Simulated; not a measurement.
# ScTlCl4: a trial structure relaxed, part 2 of 3

Aim: relax a trial structure of ScTlCl4 and see where it ends.

DFT PBE, scalar-relativistic, plane waves, PAW. The steps go on from the part before.

## (4) Final relaxation

input.yaml reads:

```yaml
crystal:
  lattice:
    - [0.0, 4.35365337, 4.35365337]
    - [4.35365337, 0.0, 4.35365337]
    - [4.35365337, 4.35365337, 0.0]
  atoms:
    - { symbol: Sc, position: [0.0, 0.0, 0.0], spin: 0.91 }
    - { symbol: Tl, position: [0.75, 0.75, 0.75] }
    - { symbol: Cl, position: [0.87082121, 0.37639293, 0.37639293], spin: 0.19 }
    - { symbol: Cl, position: [0.37639293, 0.37639293, 0.37639293], spin: 0.19 }
    - { symbol: Cl, position: [0.37639293, 0.87082121, 0.37639293], spin: 0.19 }
    - { symbol: Cl, position: [0.37639293, 0.37639293, 0.87082121], spin: 0.19 }
basis:
  ecutwfc: 420
kpoints:
  mp_grid: { grid: [8, 8, 8] }
hamiltonian:
  xc: pbe
scf:
  occupations: { method: gaussian, width: 0.1 }
output:
  forces: true
  stress: true
  eigenvalues: true
  populations: true
  write_density: true
  write_potential: true
  elf: true
  volumetric_format: npy
magnetization:
  spin_polarized: true
relax:
  adjacent_minimum: "off"
  f_tol: 0.01
  max_steps: 80
  cell: { stress_tol: 0.05 }
```

On the command line:

```bash
> dft run input.yaml --threads 1 --pin off --max-ram 2048MiB --backend cpu --events-out ev --progress --plain --runs-dir out
```

Standard output:

```text
Warning: RAYON_NUM_THREADS=1 ignored (pool sized by the plan → 1); use --threads N
Engine: dft, aarch64-unknown-linux-gnu
Pseudopotentials: kind: paw
Pseudopotential: Sc, paw, valence charge 11, recommended cutoff 420 eV (normal), Sc.paw
Pseudopotential: Tl, paw, valence charge 13, recommended cutoff 420 eV (normal), Tl.paw
Pseudopotential: Cl, paw, valence charge 7, recommended cutoff 420 eV (normal), Cl.paw
Functional definition: PBE
  parameter kappa = 0.804
  parameter beta = 0.06672455060314922
  exchange = pbe_x(kappa = kappa, mu = beta*pi^2/3)
  correlation = pbe_c(beta = beta)
Crystal: 6 atoms, lattice volume = 165.041 Å³
Basis set: ecut = 420 eV, 3215 PW (Γ), exchange–correlation on 90×90×90 points (8 copies of the dense FFT grid, shifted against one another)
Bands: 33, of which v1, the nominal top of the filled ones, is band 26 counted from 1 (25 counted from 0)
Symmetry: 24 space group operations
Space group: F-43m (ITA 216), of the structure as read, at distance tolerance 5.5e-5 Å
Magnetic group: BNS 216.74 (UNI 1576), of the structure as read, at distance tolerance 5.5e-5 Å
k-points: 29 of 512 (time reversal used)
Non-local potential: Sc, projectors of the file, l = 0: 3, l = 1: 2, l = 2: 3, l = 3: 1
Non-local potential: Tl, projectors of the file, l = 0: 2, l = 1: 2, l = 2: 2, l = 3: 1
Non-local potential: Cl, projectors of the file, l = 0: 2, l = 1: 2, l = 2: 2
PAW form: soft (Blöchl's): semilocal exchange-correlation on the pseudo side does not see the compensation charge
PAW one-centre angular grid: Sc, 590 points (default); XC on 64 Gauss nodes
PAW one-centre angular grid: Tl, 590 points (default); XC on 64 Gauss nodes
PAW one-centre angular grid: Cl, 110 points (default); XC on 64 Gauss nodes
Initial density: superposition of atomic densities (chi_scale 0.1, normalization cell, long waves kept (reshape's long-wave potential 0.04 eV rms))
Starting moments: Σ|m| = 1.67 μB on 5 of 6 sites
Initial wavefunctions: pseudopotential atomic-orbital guess
Functional: x = pbe(κ = 0.804, μ = 0.2195149727645171), c = pbe(β = 0.06672455060314922)
SCF iter   1: F=—  HF=-17900.883798 eV  |F-HF|=—  |Δ(HF+E_count)|=         —  Δρ=4.09e-2 (↑4.09e-2 ↓3.24e-2)  dr2=1.86e1  dr2_m=1.26e-1  M=2.206 μB ∫|m|=2.206 μB  β_m=0.30  ethr=3.10e-3  ⟨swp⟩=5.8  Hψ=7605  notcnv=0
Mixer restart at iter 1: flushing history
preconditioner: auto → Kerker (q_TF=auto, 2.251 Å⁻¹)  [metal: Δε(μ)=0.002 eV  Ē_g=7.865 eV  σ=0.100 eV  W_gap=0.01  n_scr=26 (ndim 8)  ℏωp=19.2 eV  f_vac=0.000  D(μ)=16.33/eV (n_scr^D=180)]
spin=Collinear: Kerker preconditioning applied to the charge; magnetization (m = ρ↑ − ρ↓) channel mixes plain (no charge-response kernel on spin).
SCF iter   2: F=—  HF=-17899.570194 eV  |F-HF|=—  |Δ(HF+E_count)|=    1.31e0  Δρ=2.36e-2 (↑2.36e-2 ↓1.83e-2)  dr2=6.80e0  dr2_m=8.44e-2  M=2.429 μB ∫|m|=2.429 μB  β_m=0.49  ethr=3.10e-3  ⟨swp⟩=2.7  Hψ=4438  notcnv=0  defer=4
SCF iter   3: F=—  HF=-17898.024569 eV  |F-HF|=—  |Δ(HF+E_count)|=    1.55e0  Δρ=8.71e-3 (↑8.71e-3 ↓5.40e-3)  dr2=3.65e-1  dr2_m=3.06e-2  M=2.228 μB ∫|m|=2.230 μB  β_m=0.69  ethr=3.10e-3  ⟨swp⟩=3.1  Hψ=4518  notcnv=0  defer=16
SCF iter   4: F=—  HF=-17898.507211 eV  |F-HF|=—  |Δ(HF+E_count)|=   4.83e-1  Δρ=7.62e-3 (↑7.62e-3 ↓5.01e-3)  dr2=4.93e-1  dr2_m=1.81e-2  M=1.646 μB ∫|m|=1.655 μB  β_m=0.85  ethr=7.01e-4  ⟨swp⟩=3.3  Hψ=4118  notcnv=0  defer=30
SCF iter   5: F=—  HF=-17898.622386 eV  |F-HF|=—  |Δ(HF+E_count)|=   1.15e-1  Δρ=1.94e-3 (↑1.63e-3 ↓1.94e-3)  dr2=7.73e-2  dr2_m=2.76e-4  M=1.463 μB ∫|m|=1.467 μB  β_m=0.92  ethr=7.01e-4  ⟨swp⟩=3.1  Hψ=3901  notcnv=1  defer=30
SCF iter   6: F=—  HF=-17898.614222 eV  |F-HF|=—  |Δ(HF+E_count)|=         —  Δρ=3.04e-3 (↑3.04e-3 ↓1.52e-3)  dr2=2.14e-2  dr2_m=5.49e-3  M=1.657 μB ∫|m|=1.660 μB  β_m=0.92  ethr=1.49e-4  ⟨swp⟩=2.0  Hψ=2407  notcnv=0  defer=30
Mixer restart at iter 6: flushing history
SCF iter   7: F=—  HF=-17898.619723 eV  |F-HF|=—  |Δ(HF+E_count)|=   5.50e-3  Δρ=6.32e-4 (↑6.32e-4 ↓6.04e-4)  dr2=3.02e-3  dr2_m=1.38e-4  M=1.682 μB ∫|m|=1.686 μB  β_m=0.96  ethr=4.11e-5  ⟨swp⟩=2.0  Hψ=3782  notcnv=0  defer=30
SCF iter   8: F=—  HF=-17898.619488 eV  |F-HF|=—  |Δ(HF+E_count)|=   2.35e-4  Δρ=4.87e-4 (↑4.87e-4 ↓3.18e-4)  dr2=1.13e-3  dr2_m=1.36e-4  M=1.651 μB ∫|m|=1.657 μB  β_m=0.98  ethr=5.80e-6  ⟨swp⟩=2.3  Hψ=2871  notcnv=0  defer=30
SCF iter   9: F=—  HF=-17898.620018 eV  |F-HF|=—  |Δ(HF+E_count)|=   5.30e-4  Δρ=3.18e-4 (↑3.18e-4 ↓1.84e-4)  dr2=6.26e-4  dr2_m=5.04e-5  M=1.640 μB ∫|m|=1.647 μB  β_m=0.99  ethr=2.17e-6  ⟨swp⟩=2.3  Hψ=2746  notcnv=0  defer=30
SCF iter  10: F=—  HF=-17898.620005 eV  |F-HF|=—  |Δ(HF+E_count)|=         —  Δρ=2.99e-4 (↑2.99e-4 ↓1.55e-4)  dr2=2.87e-4  dr2_m=4.41e-5  M=1.659 μB ∫|m|=1.665 μB  β_m=0.99  ethr=1.20e-6  ⟨swp⟩=2.2  Hψ=3323  notcnv=0  defer=30
Mixer restart at iter 10: flushing history
SCF iter  11: F=—  HF=-17898.619995 eV  |F-HF|=—  |Δ(HF+E_count)|=   1.01e-5  Δρ=1.27e-4 (↑1.27e-4 ↓5.99e-5)  dr2=3.13e-5  dr2_m=4.98e-6  M=1.656 μB ∫|m|=1.662 μB  β_m=0.88  ethr=5.51e-7  ⟨swp⟩=2.0  Hψ=3356  notcnv=0  defer=30
SCF iter  12: F=—  HF=-17898.620007 eV  |F-HF|=—  |Δ(HF+E_count)|=   1.24e-5  Δρ=5.62e-5 (↑5.62e-5 ↓3.10e-5)  dr2=1.17e-5  dr2_m=1.57e-6  M=1.654 μB ∫|m|=1.660 μB  β_m=0.94  ethr=6.03e-8  ⟨swp⟩=2.0  Hψ=2927  notcnv=0  defer=30
SCF iter  13: F=—  HF=-17898.620013 eV  |F-HF|=—  |Δ(HF+E_count)|=   5.88e-6  Δρ=2.97e-5 (↑2.97e-5 ↓1.78e-5)  dr2=6.69e-6  dr2_m=3.74e-7  M=1.652 μB ∫|m|=1.659 μB  β_m=0.97  ethr=2.25e-8  ⟨swp⟩=2.5  Hψ=3498  notcnv=0  defer=30
SCF iter  14: F=—  HF=-17898.620012 eV  |F-HF|=—  |Δ(HF+E_count)|=   1.14e-6  Δρ=4.03e-5 (↑4.03e-5 ↓2.14e-5)  dr2=5.41e-6  dr2_m=8.63e-7  M=1.655 μB ∫|m|=1.661 μB  β_m=0.98  ethr=1.29e-8  ⟨swp⟩=2.0  Hψ=3260  notcnv=0  defer=30
SCF iter  15: F=—  HF=-17898.620013 eV  |F-HF|=—  |Δ(HF+E_count)|=   7.27e-7  Δρ=1.90e-5 (↑1.90e-5 ↓1.08e-5)  dr2=1.29e-6  dr2_m=1.97e-7  M=1.654 μB ∫|m|=1.661 μB  β_m=0.87  ethr=1.04e-8  ⟨swp⟩=1.5  Hψ=1963  notcnv=0  defer=30
SCF iter  16: F=—  HF=-17898.620013 eV  |F-HF|=—  |Δ(HF+E_count)|=   5.05e-8  Δρ=3.82e-6 (↑3.82e-6 ↓1.86e-6)  dr2=5.10e-8  dr2_m=7.47e-9  M=1.654 μB ∫|m|=1.660 μB  β_m=0.94  ethr=2.47e-9  ⟨swp⟩=2.1  Hψ=3260  notcnv=0  defer=30
SCF iter  17: F=—  HF=-17898.620013 eV  |F-HF|=—  |Δ(HF+E_count)|=  8.95e-10  Δρ=5.52e-7 (↑5.52e-7 ↓3.49e-7)  dr2=1.94e-9  dr2_m=1.05e-10  M=1.654 μB ∫|m|=1.660 μB  β_m=0.96  ethr=9.81e-11  ⟨swp⟩=2.3  Hψ=3115  notcnv=0  defer=30
SCF iter  18: F=-17898.620013 eV  HF=-17898.620013 eV  |F-HF|=1.21e-9  |Δ(HF+E_count)|=  2.18e-11  Δρ=4.99e-7 (↑4.99e-7 ↓2.39e-7)  dr2=1.39e-9  dr2_m=1.10e-10  M=1.654 μB ∫|m|=1.660 μB  ethr=3.73e-12  ⟨swp⟩=7.3  Hψ=9636  notcnv=0
SCF 1 converged in 18 iterations: F = -17898.620013 eV  dr2 = 1.39e-9
relax step   1: F+E_penalty+E_count = -17898.62001262 eV  Δ(F+E_penalty+E_count) = +0.000e0 eV  max|allowed force component| = 1.841e-1 eV/Å  Δτ_max = 0.0000 Å  P = -1.934 GPa  Ω = 165.041 Å³  (18 SCF iters, dr2 threshold 1.00e-7 eV, accepted)
[... 19 lines left out ...]
relax step   2: F+E_penalty+E_count = -17898.71153217 eV  Δ(F+E_penalty+E_count) = -9.152e-2 eV  max|allowed force component| = 6.639e-2 eV/Å  Δτ_max = 0.0415 Å  P = -0.879 GPa  Ω = 157.020 Å³  energy of the carried Pulay correction = +7.177e-4 eV  (10 SCF iters, dr2 threshold 6.00e-7 eV, accepted)
[... 17 lines left out ...]
relax step   3: F+E_penalty+E_count = -17898.72815624 eV  Δ(F+E_penalty+E_count) = -1.662e-2 eV  max|allowed force component| = 8.041e-3 eV/Å  Δτ_max = 0.0115 Å  P = +0.224 GPa  Ω = 150.775 Å³  energy of the carried Pulay correction = +1.302e-3 eV  (10 SCF iters, dr2 threshold 6.00e-7 eV, accepted)
[... 16 lines left out ...]
relax step   4: F+E_penalty+E_count = -17898.72885897 eV  Δ(F+E_penalty+E_count) = -7.027e-4 eV  max|allowed force component| = 3.701e-5 eV/Å  Δτ_max = 0.0012 Å  P = -0.017 GPa  Ω = 152.008 Å³  energy of the carried Pulay correction = +1.185e-3 eV  (9 SCF iters, dr2 threshold 1.25e-7 eV, accepted)
[... 14 lines left out ...]
relax step   5: F+E_penalty+E_count = -17898.72772547 eV  Δ(F+E_penalty+E_count) = +1.133e-3 eV  max|allowed force component| = 3.447e-5 eV/Å  Δτ_max = 0.0000 Å  P = -0.019 GPa  Ω = 152.008 Å³  stress off target by 1.93e-2 GPa  SCF on the basis re-selected at this cell (its energy is not comparable with the rows above)  (9 SCF iters)
basis re-selected at this cell: Δ(F+E_penalty+E_count) = +1.133e-3 eV, ΔP = -0.002 GPa vs the last step (what re-selecting the basis moved, of the pressure what is left beyond the Pulay correction that the steps carried, after the strain that the cell walked since its last selection, with what the two solves' SCF thresholds leave and, on support functions, any second-order correction that the steps lacked; it is no measure of the basis error at this ecutwfc). This SCF's stress stands 1.93e-2 GPa from its target on what of the cell is left free (relax.cell.stress_tol is 5.00e-2 GPa) and its largest allowed force component is 3.45e-5 eV/Å (relax.f_tol is 1.00e-2 eV/Å): within both
SCF converged after 9 iterations
Magnetization: 1.4665 μB (26.7333 up, 25.2667 down)
Absolute magnetization: 1.4771 μB (∫|ρ↑−ρ↓|, with the PAW one-centre terms)
Spin contamination: 0.0272 ħ² per cell (⟨S²⟩ above its minimum at these occupations)
Per-site moments (μB) at R_I (Å): [(0.7484979887654428, 1.4480828963304029), (0.03705831837132041, 1.4495076703916905), (0.12731986116356814, 1.2288491808270208), (0.12731986116356808, 1.2288491808270208), (0.1273198611635683, 1.2288491808270208), (0.1273198611635685, 1.2288491808270208)]
Free energy (F): -17898.727725 eV
Harris-Foulkes:  -17898.727725 eV  (|F-HF|=2.18e-11)
Internal energy: -17898.667657 eV  (E = F + TS)
E sigma→0 (E₀):  -17898.697691 eV
Entropy (-TS):   -0.060069 eV (-10.011 meV/atom)
Fermi energy:    5.823431 eV
--- Per-component energies (eV) ---
  E_band       = -277.902036
  E_kinetic    = 1231.470705
  E_local      = -2701.887047  (includes V_loc(G=0)·N_el)
  E_nonlocal   = 517.257758
  E_hartree    = 901.515388
  E_xc         = -760.199197
  E_vxc        = -754.520780  (∫ρ·V_xc dr)
  E_paw        = -13754.593044  (= ΣΔE_a)
  E_vpaw       = -373.253940  (= ΣTr[D̂ρ^β])
  E_aug_tail   = 0.000409  (compensation charges beyond the density's cutoff)
  E_ewald      = -3332.232629
  E_smearing   = -0.060069  (= −TS)
  E_closure    = 0.000000  (closes the sum)
  Σ components = -17898.727725   (vs F -17898.727725, Δ=0.00e0)
--- Forces (eV/Å), atoms counted from 1 ---
  atom   1  Sc    -0.00000000     0.00000000     0.00000000
  atom   2  Tl     0.00000000    -0.00000000    -0.00000000
  atom   3  Cl    -0.00003447     0.00003447     0.00003447
  atom   4  Cl    -0.00003447    -0.00003447    -0.00003447
  atom   5  Cl     0.00003447    -0.00003447     0.00003447
  atom   6  Cl     0.00003447     0.00003447    -0.00003447
  max |Σ_I F_I| component: 6.19e-17 eV/Å
--- Stress (GPa, compression-positive) ---
       -0.019299       0.000000       0.000000
        0.000000      -0.019299       0.000000
        0.000000       0.000000      -0.019299
  P = ⅓ Tr σ = -0.0193 GPa (-0.193 kbar)
--- Band table (eV; the first three rows and the last of 58) ---
  k-point 0 ↑: bands = ["-46.0507", "-24.6282", "-24.6282", "-24.6282", "-9.6224", "-8.0303", "-8.0303", "-8.0303", "-5.6061", "-5.6061", "-5.6061", "-5.5926", "-5.5926", "0.1288", "0.6987", "1.5158", "1.5158", "1.5158", "2.3246", "2.3246", "4.9549", "4.9549", "4.9549", "5.6518", "5.6518", "5.6518", "5.9850", "5.9850", "5.9850", "6.5589", "6.5589", "7.6970", "7.9549"]
[... 3 lines left out ...]
--- Relaxed structure (4 steps of the walk, 4 accepted, 1 SCFs on fresh bases) ---
  F+E_penalty+E_count = -17898.72772547 eV   max|allowed force component| = 3.447e-5 eV/Å   (the final SCF, on the basis selected at the relaxed cell)
  cell:  # Å, volume = 152.0075 Å³
    - [8.916901057567281e-35, 4.235893566405177, 4.235893566405177]
    - [4.235893566405177, -3.5030682726157114e-35, 4.235893566405177]
    - [4.235893566405177, 4.235893566405177, 3.7578368742604957e-34]
  atoms:
    - { symbol: Sc, position: [5.810763637190624e-20, 4.150545455136163e-19, -8.716145455785938e-20] }
    - { symbol: Tl, position: [0.75, 0.75, 0.75] }
    - { symbol: Cl, position: [0.8770283191636461, 0.374323893612118, 0.37432389361211793] }
    - { symbol: Cl, position: [0.374323893612118, 0.374323893612118, 0.374323893612118] }
    - { symbol: Cl, position: [0.374323893612118, 0.8770283191636461, 0.37432389361211793] }
    - { symbol: Cl, position: [0.374323893612118, 0.374323893612118, 0.8770283191636461] }
--- Löwdin populations: 6 sites ---
  site symbol       q [e]    m [muB]
     0     Sc      9.7972     0.8577
     1     Tl     12.8596     0.0703
     2     Cl      7.2911     0.1316
     3     Cl      7.2911     0.1316
     4     Cl      7.2911     0.1316
     5     Cl      7.2911     0.1316
  spilling = 0.003435 (of n_electrons = 52.000000)
```

Run time: 3.7 min. Hardware: 1 thread of Arm Neoverse V1, shared host; peak memory 0.58 GiB.

Relaxation path:

| step | E - E(step 1) (eV/cell) | largest force component (eV/Å) | pressure (GPa) | volume (Å³) |
| --- | --- | --- | --- | --- |
| 1 | 0.0000 | 0.1840 | -1.93 | 165.04 |
| 2 | -0.0915 | 0.0664 | -0.88 | 157.02 |
| 3 | -0.1081 | 0.0080 | 0.22 | 150.77 |
| 4 | -0.1088 | 0.0000 | -0.02 | 152.01 |
| 5 | -0.1077 | 0.0000 | -0.02 | 152.01 |

Step 1 is the start. Step 5 repeats the geometry before it on a plane-wave basis chosen anew for that cell, so its energy need not be comparable with the rows above.

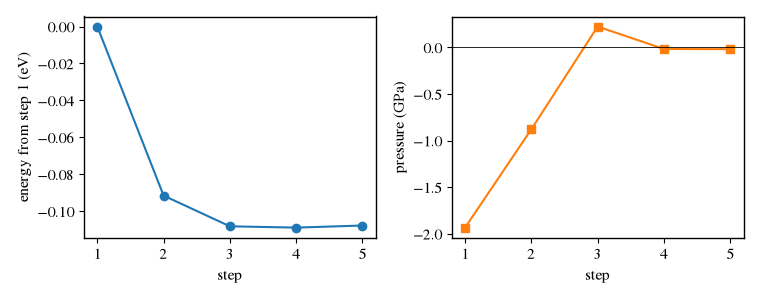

Energy and pressure along the relaxation.

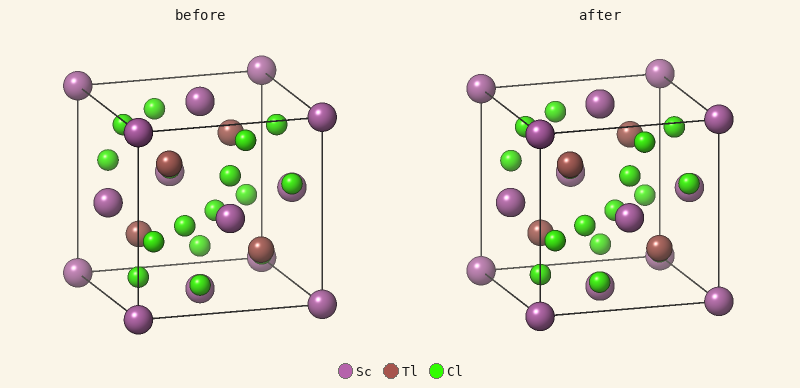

The structure before (left) and after (right) the relaxation, drawn at the same scale.

Lengths and angles in the start's conventional setting:

|  | before | after | change |
| --- | --- | --- | --- |
| a (Å) | 8.707 | 8.472 | -2.7 % |
| b (Å) | 8.707 | 8.472 | -2.7 % |
| c (Å) | 8.707 | 8.472 | -2.7 % |
| volume (Å³/atom) | 27.51 | 25.33 | -7.9 % |
| shortest distance (Å) | 3.044 | 2.979 | -2.1 % |
| space group (0.01 Å) | F-43m | F-43m | same |

The run keeps the 24 symmetry operations of the start, so it could not have lowered the symmetry.

Per atom:

```csv
atom,moment in the atom's sphere (μB),Löwdin electrons
Sc1,0.75,9.80
Tl2,0.04,12.86
Cl3,0.13,7.29
Cl4,0.13,7.29
Cl5,0.13,7.29
Cl6,0.13,7.29
```

The Löwdin counts miss 0.18 of the 52 electrons, which the atomic orbitals do not span, so they are no charges.

The maps below are laid out on this run's own conventional cell (a, b, c = 8.472, 8.472, 8.472 Å).

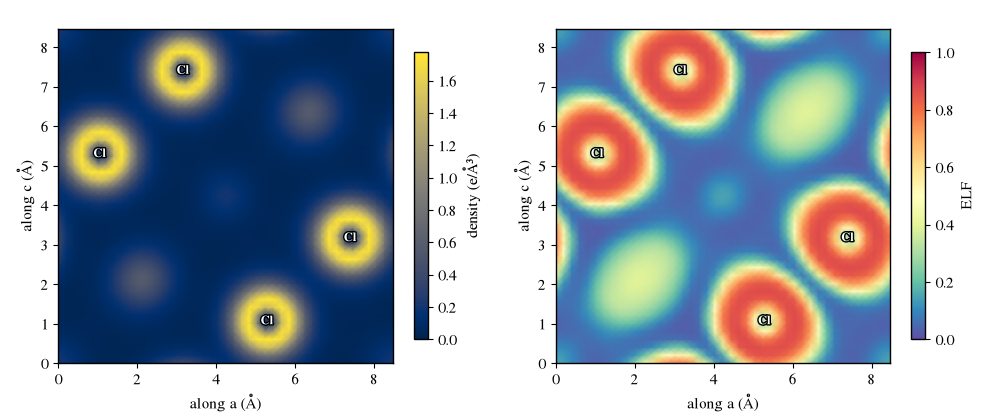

Density (left) and ELF (right) in a lattice plane of the grid's cell (edges 8.47 and 8.47 Å, at 0.126 of the third edge), which holds Cl. Only atoms in the plane are labelled. Both are smooth fields of the valence electrons: close to the nuclei they are not physical.

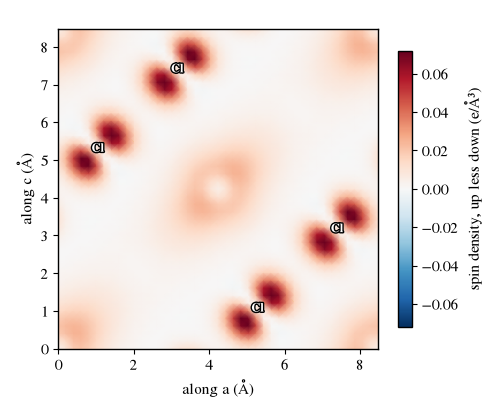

Spin density in a lattice plane of the grid's cell (edges 8.47 and 8.47 Å, at 0.126 of the third edge), which holds Cl.

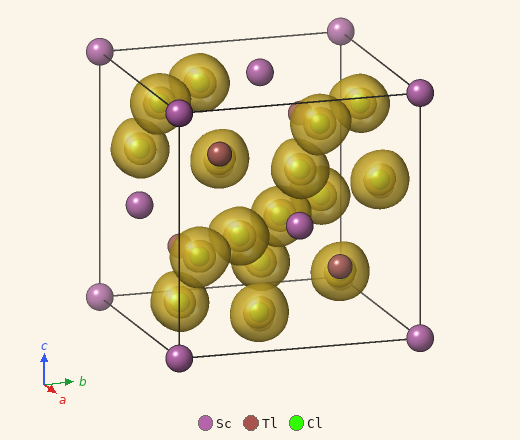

Surface of ELF = 0.82, drawn in one cell.

Maxima of ELF outside the ion cores: 0.88 in the shell around Cl, 0.7 Å from Cl.

[end of part 2 of 3]
